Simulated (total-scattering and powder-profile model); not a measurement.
# The size of a CsCdBr₃ particle from small-angle scattering

A sphere 2 nm across, with 111 atoms, was cut from crystalline CsCdBr₃, and its scattering of neutrons was summed over all pairs of atoms. It lies in vacuum.

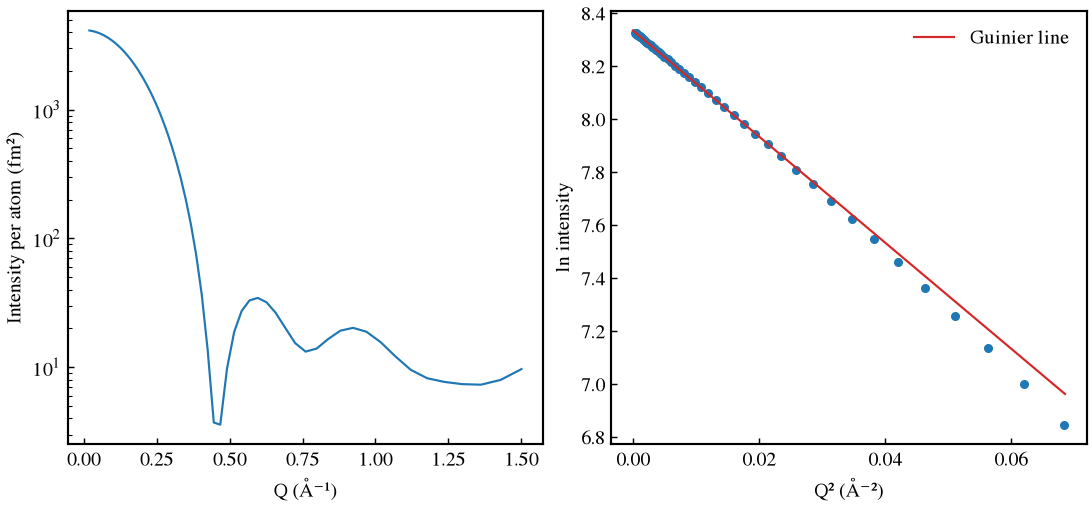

At small Q the intensity follows exp(−Q²R_g²/3). The slope of ln I against Q² is −20.0 Å², so R_g = √(3 × 20.0) = 7.7 Å; the atoms' positions give 7.6 Å. For a smooth sphere R_g = √(3/5) R, 7.7 Å for the radius of 10 Å. The first minimum, at 0.46 Å⁻¹, tells the size too: a sphere has it where QR = 4.49, so R = 9.8 Å.

Values given without a source come from calculations.

Measured cost of a run of the study that this comes from (pymatgen, X-ray powder pattern, CsCdBr3): 1.5 s on 1 thread of Arm Neoverse V1, shared host.
